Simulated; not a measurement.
# Mg_i (6-fold void) in MgH2 (Pbcn), charge +2

Wanted: the geometry of Mg_i (6-fold void) at charge +2 in MgH2 (Pbcn), and the states that it brings. We take a cell of 96 host atoms with 1 Mg put in.

Calculated with an electronic-structure code; plane-wave PAW DFT, PBEsol; relaxation and single points of a defect supercell at fixed charge in a uniform background.

**1. The structure**

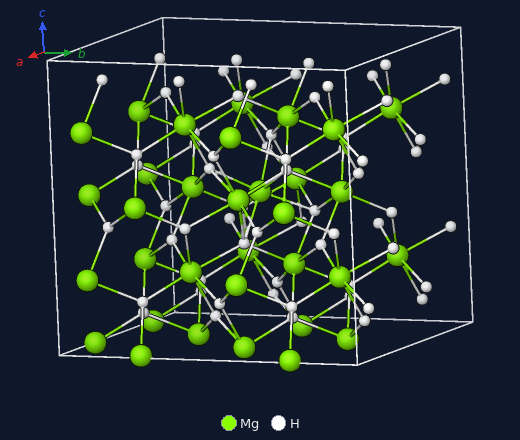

Start, viewed slightly off an axis; magnesium green, hydrogen white.

The cell holds 97 atoms: 33 Mg and 64 H. Its edges and angles: a = 8.952 Å, b = 10.787 Å, c = 9.789 Å, α = 90.0°, β = 90.0°, γ = 90.0°. It derives from MgH2 (space group Pbcn). Nearest the centre at fractional (0.255, 0.313, 0.118): Mg97 at 0.00 Å, H10 at 1.93 Å, H11 at 1.93 Å, H19 at 1.93 Å, H8 at 1.96 Å, H5 at 1.97 Å, H6 at 2.10 Å, Mg50 at 2.21 Å. The cell carries charge +2.

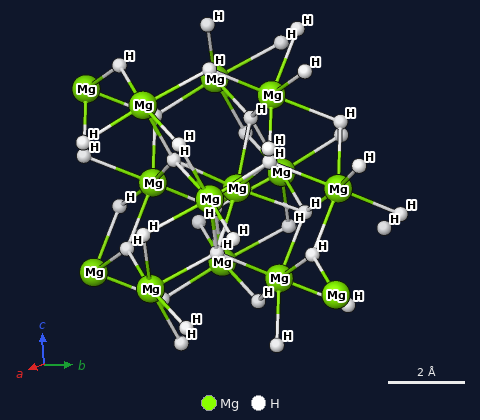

The atoms within 5 Å of the centre. Bonds to atoms that aren't drawn are left out.

The host's dielectric constants go in as inputs: (4.23, 4.33, 4.34) for the electrons alone, (11.82, 11.40, 11.83) with the ions, from a response run on this crystal (DFPT, PBEsol) at that run's own cell.

The cell's shortest repeat is 9.0 Å.

**2. Geometry, PBEsol**

Each atom starts 0.05 Å or so off its site in a random direction. Forces are taken at one point at (¼, ¼, ¼). The cell holds 2 electrons fewer than the neutral one, with a uniform background that keeps it neutral on the whole.

qp2.relax/input.yaml

```yaml
crystal:
  lattice:
    - [4.47603151, 0.0, 0.0]
    - [0.0, 5.39366888, 0.0]
    - [0.0, 0.0, 4.89464524]
  atoms:
    - { symbol: Mg, position: [0.5, 0.83046813, 0.75] }
    - { symbol: Mg, position: [0.0, 0.66953187, 0.25] }
    - { symbol: Mg, position: [0.5, 0.16953187, 0.25] }
    - { symbol: Mg, position: [0.0, 0.33046813, 0.75] }
    - { symbol: H, position: [0.72999586, 0.8939272, 0.42110026] }
    - { symbol: H, position: [0.22999586, 0.6060728, 0.57889974] }
    - { symbol: H, position: [0.77000414, 0.6060728, 0.92110026] }
    - { symbol: H, position: [0.27000414, 0.8939272, 0.07889974] }
    - { symbol: H, position: [0.72999586, 0.1060728, 0.92110026] }
    - { symbol: H, position: [0.22999586, 0.3939272, 0.07889974] }
    - { symbol: H, position: [0.77000414, 0.3939272, 0.42110026] }
    - { symbol: H, position: [0.27000414, 0.1060728, 0.57889974] }
  supercell: [2, 2, 2]
  defects:
    - { interstitial: { symbol: Mg, position: [0.255245, 0.312517, 0.117959] } }
total_charge: 2
basis:
  ecutwfc: 420
  xc_grid: 2
hamiltonian:
  xc: pbesol
kpoints:
  mp_grid: { grid: [1, 1, 1], shift: [0.25, 0.25, 0.25] }
scf:
  occupations: { method: fixed }
  max_iter: 80
output:
  forces: true
  charged_corrections: { epsilon: [4.23, 4.33, 4.34], static_epsilon: [11.82, 11.4, 11.83] }
relax:
  f_tol: 0.02
  max_steps: 80
  random_displacement: { amplitude: 0.05, seed: 1977 }
checkpoint:
  write: "../qp2.relax.run"
  compress: false
  write_wavefunctions: true
  write_every: 100000
```

On the command line:

```sh
> dft run input.yaml --threads 4 --pin off --max-ram 7536MiB --backend cpu --events-out ev --progress --plain --runs-dir out
```

Numbers of over 12 decimals in the logs are rounded to 6 here.

Log:

```text
[... repeated set-up lines and file paths are left out, and long positions are rounded to six places ...]
Engine: dft, aarch64-unknown-linux-gnu
Pseudopotentials: kind: paw
Pseudopotential: Mg, paw, valence charge 10, recommended cutoff 420 eV (normal), Mg.paw
Pseudopotential: H, paw, valence charge 1, recommended cutoff 420 eV (normal), H.paw
Functional definition: PBEsol
  exchange = pbesol_x
  correlation = pbesol_c
Crystal: 97 atoms, lattice volume = 945.341 Å³
Basis set: ecut = 420 eV, 18469 PW (Γ), exchange–correlation on 120×150×144 points (8 copies of the dense FFT grid, shifted against one another)
Bands: 293, of which v1, the nominal top of the filled ones, is band 196 counted from 1 (195 counted from 0)
Symmetry: 1 space group operations
k-points: 1
Non-local potential: Mg, projectors of the file, l = 0: 3, l = 1: 2, l = 2: 1
Non-local potential: H, projectors of the file, l = 0: 2, l = 1: 1
PAW form: soft (Blöchl's): semilocal exchange-correlation on the pseudo side does not see the compensation charge
PAW frozen core: Mg, regenerated for the run's functional, and the local potential with it (the file was generated under x = pbe(κ = 0.804, μ = 0.219515), c = pbe(β = 0.066725))
PAW one-centre angular grid: Mg, 110 points (default); XC on 64 Gauss nodes
PAW one-centre angular grid: H, 110 points (default); XC on 64 Gauss nodes
Initial density: superposition of atomic densities (neutral atoms scaled as one to the charged cell's electrons: chi_scale 0, normalization atom), corrected by the library's trained network
Initial wavefunctions: pseudopotential atomic-orbital guess
Functional: x = pbesol(κ = 0.804, μ = 0.123457), c = pbesol(β = 0.046)
SCF iter   1: F=—  HF=-64123.119369 eV  |F-HF|=—  |Δ(HF+E_count)|=         —  Δρ=1.33e-2  dr2=1.47e0  ethr=1.77e-3  ⟨swp⟩=6.0  Hψ=829  notcnv=0  defer=94
preconditioner: auto → Resta (q_TF=auto, 2.356 Å⁻¹)  ε∞=2.6  [insulator: Δε(μ)=3.359 eV  Ē_g=10.781 eV  n_scr=208 (ndim 8)  ℏωp=13.7 eV  f_vac=0.000  ε∞_Penn≈2.6]
SCF iter   2: F=—  HF=-64122.582478 eV  |F-HF|=—  |Δ(HF+E_count)|=   5.37e-1  Δρ=5.98e-3  dr2=3.39e-1  ethr=3.76e-4  ⟨swp⟩=3.0  Hψ=314  notcnv=0  defer=93
SCF iter   3: F=—  HF=-64122.431652 eV  |F-HF|=—  |Δ(HF+E_count)|=   1.51e-1  Δρ=7.93e-4  dr2=6.16e-3  ethr=8.64e-5  ⟨swp⟩=4.0  Hψ=273  notcnv=0  defer=95
SCF iter   4: F=—  HF=-64122.431160 eV  |F-HF|=—  |Δ(HF+E_count)|=   4.92e-4  Δρ=2.06e-4  dr2=2.60e-4  ethr=1.57e-6  ⟨swp⟩=3.0  Hψ=491  notcnv=0  defer=95
iter 5 did not close the SCF: its close was put off for the readings that it lacked (scf_convergence_deferred on its scf_iter line)
SCF iter   5: F=-64122.431172 eV  HF=-64122.431171 eV  |F-HF|=5.11e-7  |Δ(HF+E_count)|=   1.08e-5  Δρ=2.23e-5  dr2=4.44e-6  ethr=6.63e-8  ⟨swp⟩=2.0  Hψ=355  notcnv=0  defer=95
SCF iter   6: F=-64122.431172 eV  HF=-64122.431172 eV  |F-HF|=8.25e-8  |Δ(HF+E_count)|=   1.29e-6  Δρ=6.30e-6  dr2=3.58e-7  ethr=1.13e-9  ⟨swp⟩=2.0  Hψ=733  notcnv=0
SCF 1 converged in 6 iterations: F = -64122.431172 eV  dr2 = 3.58e-7
  greatest PAW one-centre occupation: 1.000 electrons in one spin orbital (limit 2), on the Mg atom at site 96 (counted from 0), in its partial waves of l = 1
relax step   1: F+E_penalty+E_count = -64122.43117221 eV  Δ(F+E_penalty+E_count) = +0.000e0 eV  max|allowed force component| = 4.092e0 eV/Å  Δτ_max = 0.0000 Å  (6 SCF iters, dr2 threshold 1.00e-5 eV, accepted)
[... the SCF cycles and remarks between the steps are left out from here to the last step ...]
relax step   2: F+E_penalty+E_count = -64124.88704372 eV  Δ(F+E_penalty+E_count) = -2.456e0 eV  max|allowed force component| = 1.362e0 eV/Å  Δτ_max = 0.1983 Å  (5 SCF iters, dr2 threshold 1.00e-4 eV, accepted)
relax step   3: F+E_penalty+E_count = -64125.44510868 eV  Δ(F+E_penalty+E_count) = -5.581e-1 eV  max|allowed force component| = 1.756e-1 eV/Å  Δτ_max = 0.2000 Å  (5 SCF iters, dr2 threshold 1.00e-4 eV, accepted)
relax step   4: F+E_penalty+E_count = -64125.46343982 eV  Δ(F+E_penalty+E_count) = -1.833e-2 eV  max|allowed force component| = 9.685e-3 eV/Å  Δτ_max = 0.0420 Å  (5 SCF iters, dr2 threshold 1.93e-6 eV, accepted)
iter 1 solved again at ethr=2.00e-11 eV; its pass at ethr=3.10e-3 eV (dr2=7.85e-8 eV) is discarded
SCF iter   1: F=—  HF=-64125.463305 eV  |F-HF|=—  |Δ(HF+E_count)|=         —  Δρ=3.49e-6  dr2=7.86e-8  ethr=2.00e-11  ⟨swp⟩=1.0  Hψ=664  notcnv=0  defer=93
SCF iter   2: F=—  HF=-64125.463440 eV  |F-HF|=—  |Δ(HF+E_count)|=   1.34e-4  Δρ=1.73e-6  dr2=2.62e-8  ethr=2.00e-11  ⟨swp⟩=4.0  Hψ=753  notcnv=0
SCF iter   3: F=-64125.463440 eV  HF=-64125.463440 eV  |F-HF|=1.75e-9  |Δ(HF+E_count)|=   1.30e-8  Δρ=5.54e-7  dr2=3.26e-9  ethr=6.68e-12  ⟨swp⟩=2.0  Hψ=693  notcnv=0
SCF 5 converged in 3 iterations: F = -64125.463440 eV  dr2 = 3.26e-9
relax step   5: F+E_penalty+E_count = -64125.46343984 eV  Δ(F+E_penalty+E_count) = -2.410e-8 eV  max|allowed force component| = 9.661e-3 eV/Å  Δτ_max = 0.0000 Å  (3 SCF iters, accepted)
NSCF: frozen V_eff on 1 k-points
the band table was solved once a step of the walk had ended and its energy, with any forces and stress, was formed, with the checks that follow a solve (1359 applications of the Hamiltonian). They found nothing against the state; [...]
SCF converged after 3 iterations
Free energy (F): -64125.463440 eV
Harris-Foulkes:  -64125.463440 eV  (|F-HF|=1.75e-9)
Internal energy: -64125.463440 eV  (E = F + TS)
E sigma→0 (E₀):  -64125.463440 eV
Fermi energy:    2.283210 eV
--- Per-component energies (eV) ---
  E_band       = -12158.123686
  E_kinetic    = 3376.946060
  E_local      = -55966.951408  (includes V_loc(G=0)·N_el)
  E_nonlocal   = 3249.147399
  E_hartree    = 20029.012237
  E_xc         = -1512.849797
  E_vxc        = -1966.236004  (∫ρ·V_xc dr)
  E_paw        = -9303.621112  (= ΣΔE_a)
  E_vpaw       = -908.976483  (= ΣTr[D̂ρ^β])
  E_aug_tail   = -0.078625  (compensation charges beyond the density's cutoff)
  E_ewald      = -23999.010649
  E_core_change = 1.942455  (= ΣΔE_core)
  E_smearing   = -0.000000  (= −TS)
  E_closure    = -0.000000  (closes the sum)
  E_deformation_potential = 21.211923  (in the stress; not in F)
  Σ components = -64125.463440   (vs F -64125.463440, Δ=0.00e0)
--- Forces (eV/Å), atoms counted from 1 ---
  atom   1  Mg    -0.00372100    -0.00487645    -0.00038922
  atom   2  Mg     0.00966083     0.00265755     0.00077830
  atom   3  Mg     0.00036170     0.00200277     0.00134524
  [... 1 atom left out ...]
  atom   5  H      0.00803224     0.00075401    -0.00215932
  atom   6  H     -0.00200977     0.00362501     0.00246403
  [... 1 atom left out ...]
  atom   8  H     -0.00589379    -0.00019567     0.00201591
  [... 1 atom left out ...]
  atom  10  H     -0.00352514    -0.00332253    -0.00028538
  atom  11  H      0.00210054    -0.00188858     0.00132460
  [... 7 atoms left out ...]
  atom  19  H      0.00464073     0.00317758    -0.00289140
  [... 30 atoms left out ...]
  atom  50  Mg    -0.00944599     0.00130129     0.00072250
  [... 46 atoms left out ...]
  atom  97  Mg    -0.00030616     0.00176496    -0.00018772
  max |Σ_I F_I| component: 2.42e-6 eV/Å
--- Charged-cell corrections in eV (Makov–Payne, q = +2.000 e, ε = [11.820, 11.400, 11.830]) ---
  F (periodic)     = -64125.463440  (uncorrected; the corrections below are reported, never added to it)
  E_corr1          = +0.705005  (monopole, q²α_M/2ε̄L, of the cell on which ε is isotropic)
  F Makov-Payne    = -64124.758434  (F + E_corr1; no measured alignment; for a localised charge, not one spread in a band: unchecked)
  no potential alignment in this run, which stands beside a crystal: run the host's input off dft write-host-input, and read the two finished runs by dft place-levels (neither reads a slab, a wire or a sheet, whose cell leaves a vacuum)
--- Band table (eV) ---
  k-point 0: bands = ["-71.3134", "-71.3103", "-71.0729", "-71.0345", [... 285 left out ...] "13.3252", "13.5174", "13.5665", "13.6233"]
--- Relaxed structure (5 steps of the walk, 5 accepted, 0 SCFs on fresh bases) ---
  F+E_penalty+E_count = -64125.46343984 eV   max|allowed force component| = 9.661e-3 eV/Å
  atoms:
    - { symbol: Mg, position: [0.247562, 0.423944, 0.390660] }
    - { symbol: Mg, position: [-0.048607, 0.341585, 0.120229] }
    - { symbol: Mg, position: [0.249563, 0.046120, 0.124902] }
    [... 1 atom left out ...]
    - { symbol: H, position: [0.365176, 0.430244, 0.206266] }
    - { symbol: H, position: [0.114809, 0.311570, 0.277235] }
    [... 1 atom left out ...]
    - { symbol: H, position: [0.133741, 0.430292, 0.043944] }
    [... 1 atom left out ...]
    - { symbol: H, position: [0.116017, 0.184738, 0.050588] }
    - { symbol: H, position: [0.383214, 0.184495, 0.199067] }
    [... 7 atoms left out ...]
    - { symbol: H, position: [0.384019, 0.311455, 0.972827] }
    [... 30 atoms left out ...]
    - { symbol: Mg, position: [0.547702, 0.341700, 0.129583] }
    [... 46 atoms left out ...]
    - { symbol: Mg, position: [0.249527, 0.301689, 0.125100] }
```

Run time: 52 s. Hardware: 4 threads of Arm Neoverse V1, shared host; peak memory 1.7 GiB; 3.3 min of CPU time.

Relaxation path:

```csv
step,energy less that of the first step (eV),largest force component (eV/Å)
1,0.0000,4.0921
2,-2.4559,1.3620
3,-3.0139,0.1756
4,-3.0323,0.0097
5,-3.0323,0.0097
```

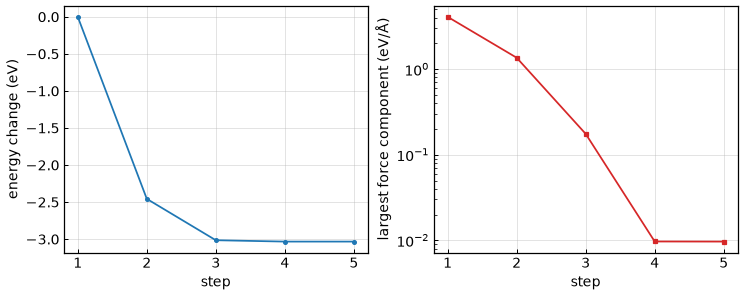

Energy and largest force along the relaxation.

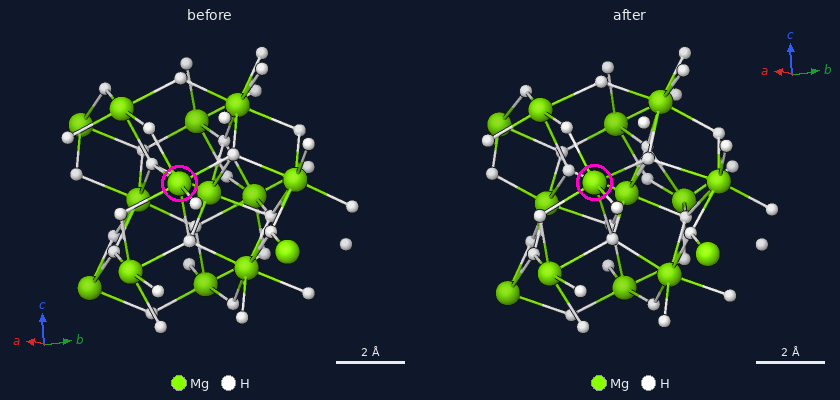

Before and after: the atoms that start within 5 Å of the centre. Mg50, which moves most, is ringed if it is among them. Bonds to atoms that aren't drawn are left out.

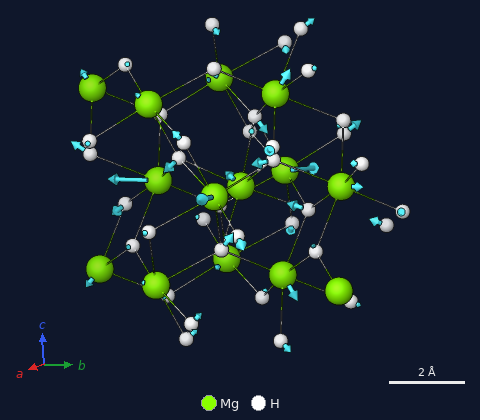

Displacements in the relaxation from the typed sites near the centre, exaggerated, the mean shift taken out; the longest in the cell stands for 0.44 Å. Bonds to atoms that aren't drawn are left out.

The atoms that moved most (Å, from the sites as typed, ahead of the random displacement, the mean shift of all atoms taken out):

```csv
atom,dx,dy,dz,length
Mg50,0.432,0.079,0.045,0.442
Mg2,-0.430,0.078,-0.047,0.439
Mg3,0.001,-0.412,-0.001,0.412
Mg13,0.017,0.099,-0.153,0.183
Mg1,-0.017,0.098,0.153,0.183
H8,-0.006,-0.175,0.044,0.181
H5,0.007,-0.176,-0.042,0.181
H11,-0.011,-0.130,-0.112,0.172
```

The largest force component ends at 0.0097 eV/Å, within the tolerance of 0.02 eV/Å. The energy fell by 3.03 eV, counted from the randomly displaced start.

Neighbours of Mg97 at the end:

```csv
atom,distance (Å)
H10,1.885
H11,1.885
H5,1.904
H8,1.905
H19,1.919
H6,1.919
Mg2,2.704
Mg50,2.704
Mg3,2.757
```

(Part 1 of 2 ends here.)

[Logs are printed without paths, hosts, clocks, repeated set-up lines and the standing remarks that a program may print on its own settings, such as how far it seeks lower states.]

[Hosts, paths, dates, database ids (printed as entryN), source tags and the programs' standing remarks are cut or masked in the printed files.]

[A defect's name tells the site on which it was built; relaxed atoms can leave that site.]

[For some hosts the program warned that the k-mesh of the response run may be too coarse for force constants and the static dielectric constant; such warnings are not shown here.]
